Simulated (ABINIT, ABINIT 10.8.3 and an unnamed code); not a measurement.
## Te2W (P6_3/mmc): Bethe-Salpeter spectra with ABINIT

Wanted: excitons and ε₂ of Te2W (P6_3/mmc), with cost.

Calculated with ABINIT 10.8.3 and the unnamed code; PBEsol and many-body steps on it, plane waves.

### Step 1. The structure

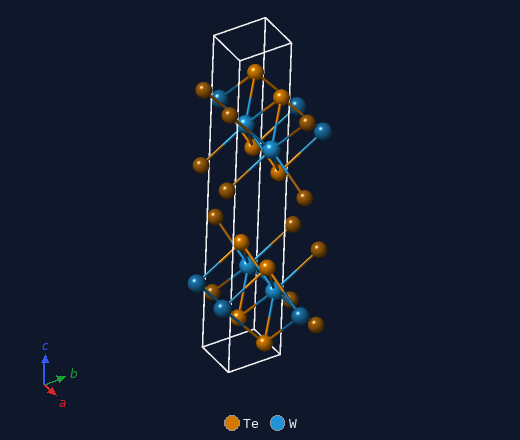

The cell as given, slightly off an axis (tellurium orange, tungsten blue). 2×1×1 cells are drawn. Some periodic images of atoms are drawn too.

The cell and positions are those that the Materials Project relaxed with its own functionals (PBE, PBE+U or r2SCAN), kept fixed. Spin-orbit coupling is left out unless a step names it.

### Step 2. Empty states on the mesh, 3×3×1 mesh, 228 bands

This step: ABINIT 10.8.3; DFT, PBEsol, plane waves, norm-conserving pseudopotentials.

The sums over transitions need many empty states on a uniform mesh; this step solves for them.

File run.abi:

```
acell 3*1.0 Angstrom
rprim 
  3.561546647824 -0.000000000006 0.000000000000
  -1.780773323907 3.084389873782 0.000000000000
  0.000000000000 0.000000000000 14.847225700000
ntypat 2
znucl 52 74
natom 6
typat 1 1 1 1 2 2
xred 
  0.333333333333 0.666666666667 0.870815100000
  0.666666666667 0.333333333333 0.129184900000
  0.666666666667 0.333333333333 0.370815100000
  0.333333333333 0.666666666667 0.629184900000
  0.333333333333 0.666666666667 0.250000000000
  0.666666666667 0.333333333333 0.750000000000
pp_dirpath "pseudos"
pseudos "Te.upf, W.upf"
ecut 58
ngkpt 3 3 1
nshiftk 1
shiftk 0 0 0
kptopt 1
chksymbreak 0
iscf -2
irdden 1
istwfk *1
nband 228
nbdbuf 20
tolwfr 1e-09
nstep 60
prtvol 0
indata_prefix "in"
outdata_prefix "out"
tmpdata_prefix "tmp"
```

The run is started by

```console
$ OMP_NUM_THREADS=1 mpirun -n 8 abinit run.abi > log
```

Numbers of over 12 decimals in the logs are rounded to 6 here.

Log:

```text
.Version 10.8.3 of ABINIT. v10.8.2 released Aug 2026.

 Symmetries : space group P6_3/m m c (#194); Bravais hP (primitive hexag.)
[... echo of the input left out ...]
== DATASET  1 ==================================================================
-   mpi_nproc: 8, omp_nthreads: 1 (-1 if OMP is not activated)
-    --> not optimal distribution: autoparal keyword recommended in input file <--

--- !DatasetInfo
iteration_state: {dtset: 1, }
dimensions: {natom: 6, nkpt: 3, mband: 228, nsppol: 1, nspinor: 1, nspden: 1, mpw: 23257, }
cutoff_energies: {ecut:  58.0, pawecutdg:  -1.0, }
[...]
2.00994    2.03043    2.03766    2.06041    2.06118    2.07450    2.07451    2.09791
   2.09791    2.11100    2.11105    2.11328    2.11329    2.12176    2.14449    2.14453
   2.14620    2.14833    2.15000    2.15244
 prteigrs : prtvol=0 or 1, do not print more k-points.

== END DATASET(S) ==============================================================
================================================================================

 -outvars: echo values of variables after computation  --------
            nband         228
             nkpt           3
          spgroup         194
 [... the other variables as echoed above ...]

 Calculation completed.
```

Elapsed: 7.4 min, on 8 MPI ranks of Intel Xeon Platinum 8259CL at 2.50GHz (Skylake/Cascade Lake), shared host; peak memory 1.2 GiB.

This step gave:

* gap: 0.9402 eV
* k of the valence top: 0.3333, 0.3333, 0
* k of the conduction bottom: 0.3333, 0.3333, 0
* least direct gap: 0.9402 eV
* k points computed: 3
* lowest point of the top converged band, above the valence top: 45.13 eV

On this mesh the gap is 0.940 eV.

The density comes from a self-consistent run that is not shown.

### Step 3. Screening, 3×3×1 mesh, 208 bands, screening to 119.7 eV

The RPA dielectric matrix is built and inverted for each q.

This step: RPA screening on PBEsol, plane waves, norm-conserving pseudopotentials.

run.abi, as its differences from that of step 2:

```diff
@@ -24,10 +24,11 @@
 chksymbreak 0
-iscf -2
-irdden 1
 istwfk *1
-nband 228
-nbdbuf 20
-tolwfr 1e-09
-nstep 60
-prtvol 0
+occopt 1
+irdwfk 1
+optdriver 3
+nband 208
+ecuteps 4.4
+inclvkb 2
+awtr 1
+symchi 1
 indata_prefix "in"
```

Log:

```text
.Version 10.8.3 of ABINIT. v10.8.2 released Aug 2026.

 Symmetries : space group P6_3/m m c (#194); Bravais hP (primitive hexag.)
[... echo of the input left out ...]
== DATASET  1 ==================================================================
-   mpi_nproc: 8, omp_nthreads: 1 (-1 if OMP is not activated)

--- !DatasetInfo
iteration_state: {dtset: 1, }
dimensions: {natom: 6, nkpt: 3, mband: 208, nsppol: 1, nspinor: 1, nspden: 1, mpw: 23257, }
cutoff_energies: {ecut:  58.0, pawecutdg:  -1.0, }
[...]
--------------------------------------------------------------------------------
[... chi0 elements left out ...]
 For q-point:  0.000010 0.000020 0.000030
  dielectric constant =  27.6093
  dielectric constant without local fields =  32.0582

  Average fulfillment of the sum rule on Im[epsilon] for q-point    1 :     55.03  [%]
[... wings left out ...]
  q-point number  2        q = ( 0.333333, 0.000000, 0.000000) [r.l.u.]
--------------------------------------------------------------------------------
[... chi0 elements left out ...]
  Average fulfillment of the sum rule on Im[epsilon] for q-point    2 :     51.19  [%]

 [... 1 further q-points ...]
```

Elapsed: 2.9 min, on 8 MPI ranks; peak memory 7.3 GiB; 23 min of CPU time.

Numbers from this step:

```
ε∞ with local fields, on this mesh, along the program's q direction : 27.61
the same without local fields                                       : 32.06
plasma frequency                                                    : 32.38 eV
plane waves in the screening matrix                                 : 501
```

Local fields lower ε∞ by 14 %. On a Γ-centred mesh this coarse the value itself is usually too large, while a short band sum pulls it down.

### Step 4. Self-energy, 3×3×1 mesh, 208 bands, screening to 119.7 eV

The self-energy is evaluated for the states that the input lists, and the levels follow from it, in one-shot runs by the linearised quasiparticle equation.

This step: G0W0 on PBEsol, plane waves, norm-conserving pseudopotentials.

run.abi, as its differences from that of step 3:

```diff
@@ -27,8 +27,17 @@
 irdwfk 1
-optdriver 3
+optdriver 4
 nband 208
+gwcalctyp 0
+ecutsigx 58
+symsigma 1
+nkptgw 2
+kptgw 
+  0.3333333333 0.3333333333 0.0000000000
+  0.0000000000 0.0000000000 0.0000000000
+bdgw 
+  61 64
+  61 64
 ecuteps 4.4
-inclvkb 2
-awtr 1
-symchi 1
+irdscr 1
+ppmodel 1
 indata_prefix "in"
```

Log:

```text
.Version 10.8.3 of ABINIT. v10.8.2 released Aug 2026.

 Symmetries : space group P6_3/m m c (#194); Bravais hP (primitive hexag.)
[... echo of the input left out ...]
== DATASET  1 ==================================================================
-   mpi_nproc: 8, omp_nthreads: 1 (-1 if OMP is not activated)

--- !DatasetInfo
iteration_state: {dtset: 1, }
dimensions: {natom: 6, nkpt: 3, mband: 208, nsppol: 1, nspinor: 1, nspden: 1, mpw: 23257, }
cutoff_energies: {ecut:  58.0, pawecutdg:  -1.0, }
[...]
Band     E0 <VxcDFT>   SigX SigC(E0)      Z dSigC/dE  Sig(E)    E-E0       E
[...]
63  12.059 -14.800 -10.363  -3.590   0.795  -0.257 -14.126   0.674  12.733
       64  12.059 -14.800 -10.363  -3.590   0.795  -0.257 -14.126   0.674  12.733

== END DATASET(S) ==============================================================
================================================================================

 -outvars: echo values of variables after computation  --------
           etotal      0.0000000000E+00
            nband         208
             nkpt           3
          spgroup         194
 [... the other variables as echoed above ...]

 Calculation completed.
```

The job ended after 27 s (8 MPI ranks; peak memory 3.5 GiB).

Numbers from this step:

- G0W0 gap on the points computed: 1.435 eV
- starting gap on the mesh: 0.9402 eV
- k of the valence top: 0.3333, 0.3333, 0
- k of the conduction bottom: 0.3333, 0.3333, 0
- least direct G0W0 gap on the computed points: 1.435 eV

The gap on the mesh goes from 0.94 eV to 1.44 eV, a correction of +0.49 eV.

The gap opens by 0.495 eV; the next steps shift the empty bands rigidly by 0.495 eV.

### Step 5. Excitons

Light makes an electron and a hole together. The Bethe-Salpeter equation adds their screened attraction and their exchange, in a window of bands around the gap.

This step: Bethe-Salpeter equation on PBEsol with a scissors shift, plane waves, norm-conserving pseudopotentials.

run.abi, as its differences from that of step 4:

```diff
@@ -27,17 +27,17 @@
 irdwfk 1
-optdriver 4
-nband 208
-gwcalctyp 0
-ecutsigx 58
-symsigma 1
-nkptgw 2
-kptgw 
-  0.3333333333 0.3333333333 0.0000000000
-  0.0000000000 0.0000000000 0.0000000000
-bdgw 
-  61 64
-  61 64
-ecuteps 4.4
+optdriver 99
+bs_calctype 1
+mbpt_sciss 0.495 eV
+bs_loband 50
+nband 74
+bs_exchange_term 1
+bs_coulomb_term 11
+bs_coupling 0
+bs_algorithm 1
+bs_freq_mesh 0 7 0.05 eV
+zcut 0.15 eV
+ecuteps 4
+ecutwfn 29
+inclvkb 2
 irdscr 1
-ppmodel 1
 indata_prefix "in"
```

Log:

```text
.Version 10.8.3 of ABINIT. v10.8.2 released Aug 2026.

 Symmetries : space group P6_3/m m c (#194); Bravais hP (primitive hexag.)
[... echo of the input left out ...]
== DATASET  1 ==================================================================
-   mpi_nproc: 8, omp_nthreads: 1 (-1 if OMP is not activated)

--- !DatasetInfo
iteration_state: {dtset: 1, }
dimensions: {natom: 6, nkpt: 3, mband: 74, nsppol: 1, nspinor: 1, nspden: 1, mpw: 8220, }
cutoff_energies: {ecut:  29.0, pawecutdg:  -1.0, }
electrons: {nelect:   1.24000000E+02, charge:   0.00000000E+00, occopt:   1.00000000E+00, tsmear:   1.00000000E-02, }

 Exciton: Calculation of dielectric properties by solving the Bethe-Salpeter equation
 in frequency domain and reciprocal space on a transitions basis set.
 Based on a program developed by L. Reining, V. Olevano, F. Sottile,
 S. Albrecht, and G. Onida. Incorporated in ABINIT by M. Giantomassi.

.Using double precision arithmetic ; gwpc =  8

[... cell and pseudopotentials left out ...]
--------------------------------------------------------------------------------

 ==== K-mesh for the wavefunctions ====
 Number of points in the irreducible wedge :     3
[... list of points left out ...]
 Together with 24 symmetry operations and time-reversal symmetry
 yields     9 points in the full Brillouin Zone.

 ==== Q-mesh for the screening function ====
 Number of points in the irreducible wedge :     3
[... list of points left out ...]
 Together with 24 symmetry operations and time-reversal symmetry
 yields     9 points in the full Brillouin Zone.

 vcoul_init : cutoff-mode = AUXILIARY_FUNCTION
 q-points for optical limit:   1
     1)      0.000010    0.000020    0.000030
 setmesh: FFT mesh size selected  =    20x   20x   96
          total number of points  =        38400

 ==== Fundamental parameters for the solution of the Bethe-Salpeter equation: ====
 Algorithm: Direct diagonalization.
 Dimension of the v, W matrices,  npweps  = 379
 Cutoff for the wavefunctions,    npwwfn  = 8175
 Number of k-points in the IBZ,   nkibz   = 3
 Highest empty band included,     nband   = 74
 === Spin UP ===
 Number of resonant transitions          1404
 Lowest occupied state                   50
 Highest occupied state                  62
 Lowest unoccupied state                 63
 Highest unoccupied state                74
 Minimum frequency [eV]           Emin    =   0.00
 Maximum frequency [eV]           Emax    =   7.00
 Frequency step [eV]              dE      =   0.05
 Lorentzian broadening [eV]       eta     =   0.15
 RPA L0 with KS energies and KS wavefunctions
 Scissors operator energy [eV] =          0.49
 Local fields effects (v term) included
 Excitonic effects (W term) included
 Full W_GG' included
 W is read from an external SCR file
 Resonant-only calculation (Hermitian case)

 Calculating epsilon_Macro(q-->0,w), along the following directions:
 q = (  0.927659  0.000000  0.000000) [r.l.u.]
 q = (  0.000000  0.927659  0.000000) [r.l.u.]
 q = (  0.000000  0.000000  4.465441) [r.l.u.]
 q = (  1.071168 -0.535584  0.000000) [r.l.u.]
 q = ( -0.000000  0.927659  0.000000) [r.l.u.]
 q = (  0.000000  0.000000  4.465441) [r.l.u.]
 Number of electrons calculated from density =  123.9554; Expected =  124.0000
 average of density, n =  0.112620
 r_s =    1.2846
 omega_plasma =   32.3715 [eV]

. Writing resonant excitonic Hamiltonian on file out_BSR; file size=   0.01 [Gb].
 Direct diagonalization of the resonant excitonic Hamiltonian, Matrix size= 1404
. Using LAPACK sequential version.
 Excitonic eigenvalues in eV up to n=   32
   1.19327   1.19408   1.19418   1.19498   1.64872   1.64873   1.64885   1.64887
   1.99183   2.02942   2.12526   2.19938   2.57893   2.58081   2.60370   2.60430
   2.61632   2.61704   2.64093   2.64298   2.65608   2.65665   2.66661   2.66725
   2.79169   2.79171   2.81151   2.81224   2.83180   2.83248   2.84408   2.84446

 First excitonic eigenvalue=    1.19 [eV]
 Last  excitonic eigenvalue=   29.81 [eV]

 GW  direct gap       1.44  0.00 [eV]
 EXC direct gap       1.19  0.00 [eV]
 EXC binding energy   0.24  0.00 [eV]

 Excitonic eigenvalues up to the GW energy gap [eV]
  1 (  1.19  0.00)
  2 (  1.19  0.00)
  3 (  1.19  0.00)
  4 (  1.19  0.00)

 Macroscopic dielectric function:
 omega [eV] <KS_RPA_nlf>  <GW_RPA_nlf>  <BSE>
   0.0000  24.4841   0.0000  18.8256   0.0000  21.2771   0.0000
   0.0500  24.5180   0.2235  18.8370   0.0714  21.2984   0.1355
   0.1000  24.6206   0.4532  18.8715   0.1438  21.3624   0.2736
   0.1500  24.7942   0.6959  18.9294   0.2178  21.4704   0.4171
   0.2000  25.0431   0.9592  19.0115   0.2946  21.6241   0.5688
   0.2500  25.3732   1.2523  19.1185   0.3752  21.8265   0.7322
   0.3000  25.7932   1.5872  19.2520   0.4608  22.0811   0.9114
   0.3500  26.3138   1.9792  19.4134   0.5526  22.3929   1.1114
   0.4000  26.9495   2.4497  19.6049   0.6524  22.7682   1.3384
   0.4500  27.7178   3.0285  19.8291   0.7620  23.2148   1.6005

 Writing KS-RPA macroscopic dielectric function without local fields to file: out_RPA_NLF_MDF
 Writing GW-RPA macroscopic dielectric function without local fields to file: out_GW_NLF_MDF
 Writing EXC Macroscopic dielectric function to file: out_EXC_MDF

== END DATASET(S) ==============================================================
================================================================================

 -outvars: echo values of variables after computation  --------
           etotal      0.0000000000E+00
            nband          74
             nkpt           3
          spgroup         194
 [... the other variables as echoed above ...]

 Calculation completed.
```

Elapsed: 2.5 min, on 8 MPI ranks; peak memory 2.3 GiB; 20 min of CPU time.

This step gave:

```
direct gap of the transition levels                            : 1.435 eV
transitions in the window                                      : 1404
first strong exciton (over a fiftieth of the strongest listed) : 1.194 eV
lowest state                                                   : 1.193 eV
binding of the lowest state below the direct gap               : 0.2417 eV
Coulomb term of one mesh cell                                  : 0.1303 eV
```

The binding is 1.9 times the screened Coulomb term of one mesh cell (0.13 eV), so it is not shown settled.

The lowest state lies at 1.193 eV, 0.242 eV under the direct gap.

Lines within 3 meV are set at the lowest of them, and the highest group, which the list may cut short, is left out; lines within 3 meV are set at the lowest of them, and the highest group, which the list may cut short, is left out. Exciton lines, with heights relative to the strongest:

```
position (eV)  lines merged  oscillator strength, relative
        1.193             4                            100
        1.649             4                            1.3
        1.992             1                            0.0
        2.029             1                            2.1
        2.125             1                            0.0
        2.199             1                            0.0
```

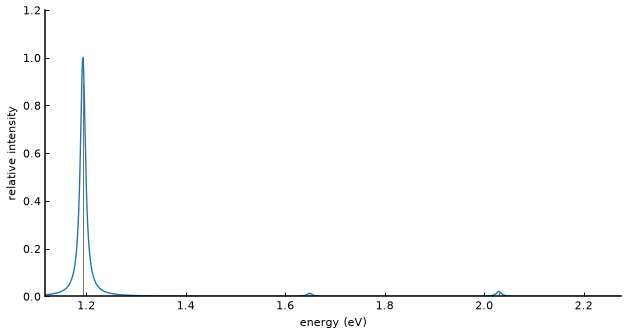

The exciton spectrum, broadened with Lorentzians of width 0.013 eV; bars mark the lines.

The ε₂ has structure finer than the step of the table below, so its rows give means over 0.25 eV, whole bins alone (the curve runs from 0 to 6.95 eV). Peaks (eV: height): BSE 1.200: 49.3, 3.100: 23.4; no electron-hole interaction 1.500: 38.8, 3.300: 22.5, 4.550: 13.8; Kohn-Sham, no shift 1.000: 38.7, 2.800: 22.4, 4.050: 13.8.

Mean over the three Cartesian directions of q; broadening 0.15 eV; transition window only. Limits: finite bands, cutoff and mesh; no spin-orbit coupling; coarse k mesh; exciton not shown settled in the k mesh. ε₂ against photon energy; means over each step:

```
photon energy (eV)    BSE  no electron-hole interaction  Kohn-Sham, no shift
              0.25  0.752                         0.381                 1.31
              0.50   1.99                         0.903                 4.05
              0.75   5.30                          1.87                 15.6
              1.00   20.9                          4.50                 35.7
              1.25   38.2                          16.3                 17.5
              1.50   11.5                          35.9                 5.95
              1.75   4.67                          17.2                 4.07
              2.00   3.43                          5.99                 2.71
              2.25   2.97                          4.12                 3.64
              2.50   4.76                          2.78                 7.43
              2.75   12.0                          3.74                 18.6
              3.00   21.8                          7.62                 17.9
              3.25   17.2                          18.9                 9.07
              3.50   8.43                          17.7                 5.68
              3.75   5.65                          8.97                 7.04
              4.00   6.38                          5.69                 12.6
              4.25   7.91                          7.14                 13.1
              4.50   5.98                          12.7                 13.0
              4.75   6.86                          13.1                 12.3
              5.00   7.35                          13.0                 11.8
              5.25   6.90                          12.3                 11.2
              5.50   8.17                          11.8                 9.98
              5.75   7.24                          11.2                 10.1
              6.00   5.65                          9.99                 10.4
              6.25   5.32                          10.1                 10.8
              6.50   6.58                          10.4                 6.63
              6.75   6.67                          10.8                 5.24
```

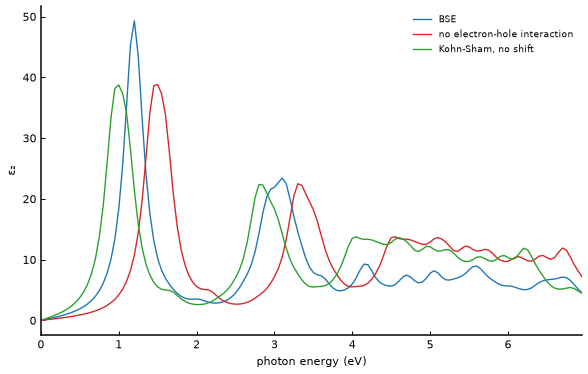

ε₂ against photon energy.

[end of part 1 of 2]

[Paths, hosts, dates, memory and timing lines, banners, echoed tables and standing remarks are left out of the program output.]

[Logs are printed without paths, hosts, clocks, repeated set-up lines and the standing remarks that a program may print on its own settings, such as how far it seeks lower states.]

[Runs of the session that timed out or met a known fault of the program may be left out.]

[Hosts, paths, dates, database ids (printed as entryN), source tags and the programs' standing remarks are cut or masked in the printed files.]

[G0W0 gaps are taken among the corrected bands and points alone; a level outside them can change the order at an edge.]

[Where the unnamed code stands beside ABINIT at settings called matched, ABINIT's density can come from a denser mesh and the files from another edition; pairs whose starting gaps differed by over 0.03 eV were left out, so agreement reads better than it is.]
